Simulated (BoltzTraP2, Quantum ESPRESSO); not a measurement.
# Carriers in K2Te

Aim: where do the bands of K2Te have their extrema, how heavy are electrons and holes, and what Seebeck coefficient follows?

Method: DFT LDA, scalar-relativistic, plane waves, GBRV ultrasoft pseudopotentials, in Quantum ESPRESSO 7.5.

The database entry behind the starting cell differs from later determinations by our own check (0.1 to 0.3 % short, probably kX units), so it need not match the best structure at ambient conditions.

**1. Set-up**

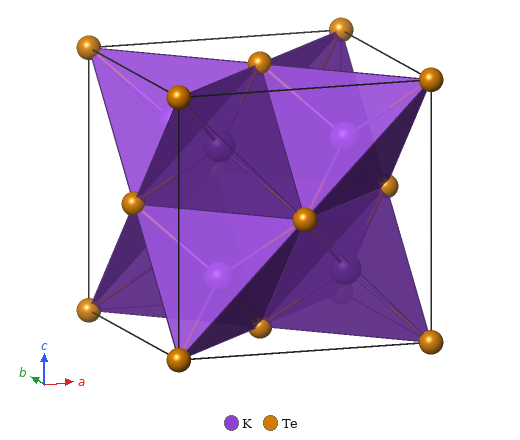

The cell as given, slightly off an axis (potassium purple, tellurium orange). This picture shows the conventional cell, with its axes. Some periodic images of atoms are drawn too.

**2. A first look on a coarse mesh**

A cheap first run: it tells metal from semiconductor and sets the mesh and the occupations of what follows.

File probe.in:

```
&control
   calculation = 'scf'
   prefix = 'x'
   outdir = './tmp'
   pseudo_dir = './pseudo'
   tprnfor = .true.
   tstress = .true.
   verbosity = 'high'
/
&system
   ibrav = 0
   nat = 3
   ntyp = 2
   ecutwfc = 40.0
   ecutrho = 240.0
   occupations = 'smearing'
   smearing = 'gaussian'
   degauss = 0.01
/
&electrons
   conv_thr = 1.0d-07
   mixing_beta = 0.7
   electron_maxstep = 100
/
ATOMIC_SPECIES
 K      39.0983  K.upf
 Te    127.6000  Te.upf
CELL_PARAMETERS angstrom
     0.000000000    4.076000000    4.076000000
     4.076000000    0.000000000    4.076000000
     4.076000000    4.076000000    0.000000000
ATOMIC_POSITIONS crystal
 K      0.250000000   0.250000000   0.250000000
 K      0.750000000   0.750000000   0.750000000
 Te     0.000000000   0.000000000   0.000000000
K_POINTS automatic
 4 4 4 0 0 0
```

Run with:

```sh
$ OMP_NUM_THREADS=1 mpirun -n 4 pw.x -nk 4 -in probe.in > probe.out
```

The program printed:

```text
Program PWSCF v.7.5

     This program is part of the open-source Quantum ESPRESSO suite
     for quantum simulation of materials; please cite
         "P. Giannozzi et al., J. Phys.:Condens. Matter 21 395502 (2009);
         "P. Giannozzi et al., J. Phys.:Condens. Matter 29 465901 (2017);
         "P. Giannozzi et al., J. Chem. Phys. 152 154105 (2020);
     in publications or presentations arising from this work. More details at

     Message from routine setup:
     using ibrav=0 with symmetry is DISCOURAGED, use correct ibrav instead

     G-vector sticks info
     --------------------
     sticks:   dense  smooth     PW     G-vecs:    dense   smooth      PW
     Sum        1945    1285    379                57121    30923    4909

     Using Slab Decomposition

     bravais-lattice index     =            0
     lattice parameter (alat)  =      10.8930  a.u.
     unit-cell volume          =     913.9641 (a.u.)^3
     number of atoms/cell      =            3
     number of atomic types    =            2
     number of electrons       =        24.00
     number of Kohn-Sham states=           16
     kinetic-energy cutoff     =      40.0000  Ry
     charge density cutoff     =     240.0000  Ry
     scf convergence threshold =      1.0E-07
     mixing beta               =       0.7000
     number of iterations used =            8  plain     mixing
     Exchange-correlation= SLA  PZ   NOGX NOGC
                           (   1   1   0   0   0   0   0)

     celldm(1)=  10.893013  celldm(2)=   0.000000  celldm(3)=   0.000000
     celldm(4)=   0.000000  celldm(5)=   0.000000  celldm(6)=   0.000000

     crystal axes: (cart. coord. in units of alat)
               a(1) = (   0.000000   0.707107   0.707107 )
               a(2) = (   0.707107   0.000000   0.707107 )
               a(3) = (   0.707107   0.707107   0.000000 )

     reciprocal axes: (cart. coord. in units 2 pi/alat)
               b(1) = ( -0.707107  0.707107  0.707107 )
               b(2) = (  0.707107 -0.707107  0.707107 )
               b(3) = (  0.707107  0.707107 -0.707107 )

     PseudoPot. # 1 for K  read from file:
     ./pseudo/K.upf
     Pseudo is Ultrasoft + core correction, Zval =  9.0
     Using radial grid of  841 points,  6 beta functions with:
                l(1) =   0
                l(2) =   0
                l(3) =   1
                l(4) =   1
                l(5) =   2
                l(6) =   2
     Q(r) pseudized with  6 coefficients,  rinner =    1.500   1.500   1.500
                                                       1.500   1.500

     PseudoPot. # 2 for Te read from file:
     ./pseudo/Te.upf
     Pseudo is Ultrasoft + core correction, Zval =  6.0
     Using radial grid of  891 points,  5 beta functions with:
                l(1) =   0
                l(2) =   0
                l(3) =   1
                l(4) =   1
                l(5) =   2
     Q(r) pseudized with  6 coefficients,  rinner =    1.800   1.800   1.800
                                                       1.800   1.800

     atomic species   valence    mass     pseudopotential
     K                 9.00    39.09830     K ( 1.00)
     Te                6.00   127.60000     Te( 1.00)

     48 Sym. Ops., with inversion, found

                                    s                        frac. trans.

      isym =  1     identity

 cryst.   s( 1) = (     1          0          0      )
                  (     0          1          0      )
                  (     0          0          1      )

 cart.    s( 1) = (  1.0000000 -0.0000000  0.0000000 )
                  ( -0.0000000  1.0000000  0.0000000 )
                  ( -0.0000000  0.0000000  1.0000000 )

      isym =  2     180 deg rotation - cart. axis [0,0,1]

 cryst.   s( 2) = (     0          1         -1      )
                  (     1          0         -1      )
                  (     0          0         -1      )

 cart.    s( 2) = ( -1.0000000  0.0000000  0.0000000 )
                  (  0.0000000 -1.0000000  0.0000000 )
                  (  0.0000000 -0.0000000  1.0000000 )

      isym =  3     180 deg rotation - cart. axis [0,1,0]

 cryst.   s( 3) = (     0         -1          1      )
                  (     0         -1          0      )
                  (     1         -1          0      )

 cart.    s( 3) = ( -1.0000000 -0.0000000 -0.0000000 )
                  (  0.0000000  1.0000000 -0.0000000 )
                  (  0.0000000  0.0000000 -1.0000000 )

      isym =  4     180 deg rotation - cart. axis [1,0,0]

 cryst.   s( 4) = (    -1          0          0      )
                  (    -1          0          1      )
                  (    -1          1          0      )

 cart.    s( 4) = (  1.0000000  0.0000000 -0.0000000 )
                  ( -0.0000000 -1.0000000 -0.0000000 )
                  ( -0.0000000 -0.0000000 -1.0000000 )

      isym =  5     180 deg rotation - cart. axis [1,1,0]

 cryst.   s( 5) = (    -1          0          1      )
[...]
cart.    s( 5) = ( -0.0000000  1.0000000 -0.0000000 )
[...]
isym =  6     180 deg rotation - cart. axis [1,-1,0]

 cryst.   s( 6) = (     0         -1          0      )
[...]
cart.    s( 6) = (  0.0000000 -1.0000000 -0.0000000 )
[...]
isym =  7      90 deg rotation - cart. axis [0,0,-1]

 cryst.   s( 7) = (     0          1          0      )
[...]
cart.    s( 7) = (  0.0000000  1.0000000  0.0000000 )
[...]
isym =  8      90 deg rotation - cart. axis [0,0,1]

 cryst.   s( 8) = (     1          0         -1      )
[...]
cart.    s( 8) = ( -0.0000000 -1.0000000  0.0000000 )
[...]
isym =  9     180 deg rotation - cart. axis [1,0,1]

 cryst.   s( 9) = (    -1          1          0      )
[...]
cart.    s( 9) = (  0.0000000  0.0000000  1.0000000 )
[...]
isym = 10     180 deg rotation - cart. axis [-1,0,1]

 cryst.   s(10) = (     0          0         -1      )
[...]
cart.    s(10) = ( -0.0000000  0.0000000 -1.0000000 )
[...]
isym = 11      90 deg rotation - cart. axis [0,1,0]

 cryst.   s(11) = (     0          0          1      )
[...]
cart.    s(11) = ( -0.0000000 -0.0000000  1.0000000 )
[...]
isym = 12      90 deg rotation - cart. axis [0,-1,0]

 cryst.   s(12) = (     1         -1          0      )
[...]
cart.    s(12) = (  0.0000000 -0.0000000 -1.0000000 )
[...]
------------------
     ethr =  4.24E-10,  avg # of iterations =  1.5

     End of self-consistent calculation

          k = 0.0000 0.0000 0.0000 (  3839 PWs)   bands (ev):

   -27.5682 -27.5398 -11.3061 -11.3061 -11.3061 -11.1925 -11.1925 -11.1925
    -6.9894   1.5821   1.5821   1.5821   3.6005   6.4757   6.4757   7.9929

     occupation numbers
     1.0000   1.0000   1.0000   1.0000   1.0000   1.0000   1.0000   1.0000
     1.0000   1.0000   1.0000   1.0000   0.0000   0.0000   0.0000   0.0000

          k = 0.1768 0.1768-0.1768 (  3885 PWs)   bands (ev):

   -27.5639 -27.5439 -11.2998 -11.2911 -11.2911 -11.2254 -11.2108 -11.2108
    -6.9220   1.1367   1.6120   1.6120   4.6154   6.4533   6.4535   7.1603

     occupation numbers
     1.0000   1.0000   1.0000   1.0000   1.0000   1.0000   1.0000   1.0000
     1.0000   1.0000   1.0000   1.0000   0.0000   0.0000   0.0000   0.0000

          k =-0.3536-0.3536 0.3536 (  3852 PWs)   bands (ev):

   -27.5537 -27.5537 -11.2892 -11.2591 -11.2550 -11.2550 -11.2493 -11.2493
    -6.8557   0.8869   1.6410   1.6410   5.4111   6.1416   6.4875   6.4875

     occupation numbers
     1.0000   1.0000   1.0000   1.0000   1.0000   1.0000   1.0000   1.0000
     1.0000   1.0000   1.0000   1.0000   0.0000   0.0000   0.0000   0.0000

          k = 0.3536 0.0000 0.0000 (  3928 PWs)   bands (ev):

   -27.5633 -27.5444 -11.3212 -11.3212 -11.2933 -11.2353 -11.1842 -11.1842
    -6.9009   1.0647   1.6019   1.6019   4.8520   5.9745   6.6288   6.8845

     occupation numbers
     1.0000   1.0000   1.0000   1.0000   1.0000   1.0000   1.0000   1.0000
     1.0000   1.0000   1.0000   1.0000   0.0000   0.0000   0.0000   0.0000

          k =-0.1768-0.5303 0.5303 (  3905 PWs)   bands (ev):

[...]
occupation numbers
[...]
k = 0.0000-0.3536 0.3536 (  3891 PWs)   bands (ev):

[...]
occupation numbers
[...]
k =-0.7071 0.0000 0.0000 (  3892 PWs)   bands (ev):

   -27.5583 -27.5489 -11.3890 -11.3348 -11.3348 -11.1751 -11.1751 -11.1610
    -6.8166   0.8172   1.6184   1.6184   4.6119   5.7486   7.8642   8.1404

     occupation numbers
     1.0000   1.0000   1.0000   1.0000   1.0000   1.0000   1.0000   1.0000
     1.0000   1.0000   1.0000   1.0000   0.0000   0.0000   0.0000   0.0000

          k =-0.7071 0.3536 0.0000 (  3884 PWs)   bands (ev):

   -27.5536 -27.5536 -11.3784 -11.3452 -11.2556 -11.2556 -11.1690 -11.1674
    -6.8163   1.1838   1.1838   1.5887   4.9241   6.5207   6.5208   7.1154

     occupation numbers
     1.0000   1.0000   1.0000   1.0000   1.0000   1.0000   1.0000   1.0000
     1.0000   1.0000   1.0000   1.0000   0.0000   0.0000   0.0000   0.0000

     the Fermi energy is     2.2954 ev

!    total energy              =    -140.69063463 Ry
     estimated scf accuracy    <       0.00000005 Ry
     smearing contrib. (-TS)   =      -0.00000000 Ry
     internal energy E=F+TS    =    -140.69063463 Ry

     The total energy is F=E-TS. E is the sum of the following terms:
     one-electron contribution =     -63.17307986 Ry
     hartree contribution      =      36.32752769 Ry
     xc contribution           =     -32.21225409 Ry
     ewald contribution        =     -81.63282837 Ry

     convergence has been achieved in  11 iterations

     Forces acting on atoms (cartesian axes, Ry/au):

     atom    1 type  1   force =     0.00000000   -0.00000000   -0.00000000
     atom    2 type  1   force =    -0.00000000    0.00000000    0.00000000
     atom    3 type  2   force =    -0.00000000   -0.00000000   -0.00000000
     The non-local contrib.  to forces
     atom    1 type  1   force =    -0.00000000    0.00000000   -0.00000000
     atom    2 type  1   force =     0.00000000   -0.00000000    0.00000000
     atom    3 type  2   force =    -0.00000000   -0.00000000    0.00000000
     The ionic contribution  to forces
     atom    1 type  1   force =     0.00000000   -0.00000000    0.00000000
     atom    2 type  1   force =     0.00000000    0.00000000    0.00000000
     atom    3 type  2   force =     0.00000000    0.00000000    0.00000000
     The local contribution  to forces
     atom    1 type  1   force =    -0.00000000   -0.00000000   -0.00000000
     atom    2 type  1   force =    -0.00000000   -0.00000000   -0.00000000
     atom    3 type  2   force =    -0.00000000    0.00000000   -0.00000000
     The core correction contribution to forces
     atom    1 type  1   force =    -0.00000000   -0.00000000   -0.00000000
     atom    2 type  1   force =    -0.00000000   -0.00000000   -0.00000000
     atom    3 type  2   force =     0.00000000    0.00000000   -0.00000000
     The Hubbard contrib.    to forces
     atom    1 type  1   force =     0.00000000    0.00000000    0.00000000
     atom    2 type  1   force =     0.00000000    0.00000000    0.00000000
     atom    3 type  2   force =     0.00000000    0.00000000    0.00000000
     The SCF correction term to forces
     atom    1 type  1   force =     0.00000000   -0.00000000   -0.00000000
     atom    2 type  1   force =     0.00000000    0.00000000    0.00000000
     atom    3 type  2   force =    -0.00000000   -0.00000000   -0.00000000

     Total force =     0.000000     Total SCF correction =     0.000000

     Computing stress (Cartesian axis) and pressure

          total   stress  (Ry/bohr**3)                   (kbar)     P=      -18.01
  -0.00012246  -0.00000000   0.00000000          -18.01       -0.00        0.00
  -0.00000000  -0.00012246  -0.00000000           -0.00      -18.01       -0.00
   0.00000000  -0.00000000  -0.00012246            0.00       -0.00      -18.01

     kinetic stress (kbar)   4423.78     -0.00     -0.00
                               -0.00   4423.78     -0.00
                               -0.00     -0.00   4423.78

     local   stress (kbar)  -1627.95     -0.00      0.00
                               -0.00  -1627.95     -0.00
                                0.00     -0.00  -1627.95

     nonloc. stress (kbar)    829.93      0.00      0.00
                                0.00    829.93      0.00
                                0.00      0.00    829.93

     hartree stress (kbar)   1949.01      0.00      0.00
                                0.00   1949.01      0.00
                                0.00      0.00   1949.01

     exc-cor stress (kbar)    691.65      0.00      0.00
                                0.00    691.65      0.00
                                0.00      0.00    691.65

     corecor stress (kbar)  -1904.75      0.00     -0.00
                                0.00  -1904.75     -0.00
                               -0.00     -0.00  -1904.75

     ewald   stress (kbar)  -4379.68      0.00      0.00
                                0.00  -4379.68      0.00
                                0.00      0.00  -4379.68

     hubbard stress (kbar)      0.00      0.00      0.00
                                0.00      0.00      0.00
                                0.00      0.00      0.00

     DFT-D   stress (kbar)      0.00      0.00      0.00
[...]
XDM     stress (kbar)      0.00      0.00      0.00
[...]
dft-nl  stress (kbar)      0.00      0.00      0.00
                                0.00      0.00      0.00
                                0.00      0.00      0.00

     TS-vdW  stress (kbar)      0.00      0.00      0.00
                                0.00      0.00      0.00
                                0.00      0.00      0.00

     MDB     stress (kbar)      0.00      0.00      0.00
                                0.00      0.00      0.00
                                0.00      0.00      0.00

     3D-RISM stress (kbar)      0.00      0.00      0.00
                                0.00      0.00      0.00
                                0.00      0.00      0.00

     Writing all to output data dir ./tmp/x.save/ :
     XML data file, charge density, pseudopotentials, collected wavefunctions

   JOB DONE.
```

Run time: 5.9 s. Hardware: 4 MPI ranks of Arm Neoverse V2, shared host; peak memory 0.14 GiB.

Numbers from this step:

```
free energy                  : -1914.1936 eV
energy per atom              : -638.0645 eV
volume per atom              : 45.15 Å³
pressure                     : -1.801 GPa
gap on the ground-state mesh : 1.959 eV
```

The cell starts stretched (-1.8 GPa), and the mesh shows a gap of 1.96 eV.

(Part 1 of 7 ends here.)

[Launcher and loader lines and one remark on files are left out of these logs.]

[Logs are printed without paths, hosts, clocks, repeated set-up lines and the standing remarks that a program may print on its own settings, such as how far it seeks lower states.]

[Hosts, paths, dates, database ids (printed as entryN), source tags and the programs' standing remarks are cut or masked in the printed files.]
